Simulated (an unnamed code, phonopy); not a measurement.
# KCl (Sylvite): zero-point energy against volume, fitted and tested on a withheld row

System: KCl (Sylvite), 1 K and 1 Cl in the cell, space group Fm-3m. From the study “KCl (Sylvite, Fm-3m): a volume series of phonon spectra”.

Method: DFT LDA, scalar-relativistic, plane waves, PAW (unnamed code). Settings shared by all rows: cutoff 420 eV.

Results; the value marked ? is withheld:

```tsv
volume (Å³/atom)	zero-point energy (meV/atom)
27.211	24.825
27.632	24.198
28.053	23.585
28.474	22.988
28.895	?
29.456	21.645
```

**Question.** Fit the rows given and predict the zero-point energy at volume = 28.895 Å³/atom.

**Law.** The zero-point energy is half the sum of ħω, so with a mean Grüneisen parameter its logarithm is a straight line in u = ln(V/28.474). In symbols, ln E_zp = c0 + c1 u, with zero-point energy in meV/atom.

**Fit.** Least squares on 5 rows: the means are -0.0112754 for u and 3.15372 for ln E_zp; the sums about the means are Sxx = 0.00369529 and Sxy = -0.00639593. So c1 = Sxy/Sxx = -1.73083 and c0 = 3.15372 − c1 × (-0.0112754) = 3.1342.

```tsv
volume (Å³/atom)	u	ln E_zp	computed	fit	computed − fit
27.211	-0.04537	3.2119	24.825	24.8468	-0.0218
27.632	-0.030017	3.1863	24.198	24.1952	0.0028
28.053	-0.014896	3.1606	23.585	23.5702	0.0148
28.474	0	3.1350	22.988	22.9703	0.0177
29.456	0.033906	3.0748	21.645	21.6610	-0.0160
```

The slope gives a mean γ = −c1 = 1.73, weighted by frequency.

**Prediction.** At volume = 28.895 Å³/atom, u = 0.014677, the fit gives ln E_zp = 3.1088, so the law predicts 22.3941 meV/atom. The computed value is 22.404 meV/atom, 0.0099 above the prediction (under 0.1 % of it). The row lies between fitted rows, so this is an interpolation.

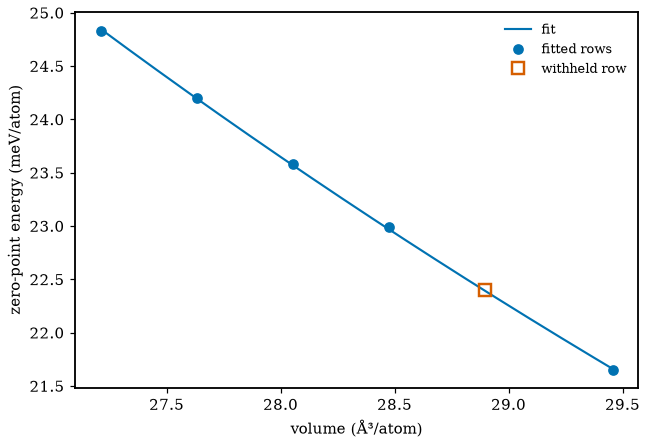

The rows, the fitted law and the withheld row.

Wall times in the study that this comes from, which may hold more runs than are used here (unnamed code, LDA, KCl, 2 atoms, cutoff 420 eV), all on 4 threads of Arm Neoverse V2, shared host:

| run | k-mesh | q-mesh | runs | wall time |
| --- | --- | --- | --- | --- |
| SCF | 6×6×6 | – | 1 | 0.78 s |
| cell relaxation | 6×6×6 | – | 2 | 0.52 to 1.3 s each |
| cell relaxation | 8×8×8 | – | 1 | 0.99 s |
| DFPT phonons | 8×8×8 | 4×4×4 | 6 | 48 to 50 s each |
| SCF | 8×8×8 | – | 5 | 0.37 to 0.86 s each |

[Logs are printed without paths, hosts, clocks, repeated set-up lines and the standing remarks that a program may print on its own settings, such as how far it seeks lower states.]

[Hosts, paths, dates, database ids (printed as entryN), source tags and the programs' standing remarks are cut or masked in the printed files.]

[A step with changed settings may run another functional than the one named; its input shows which.]
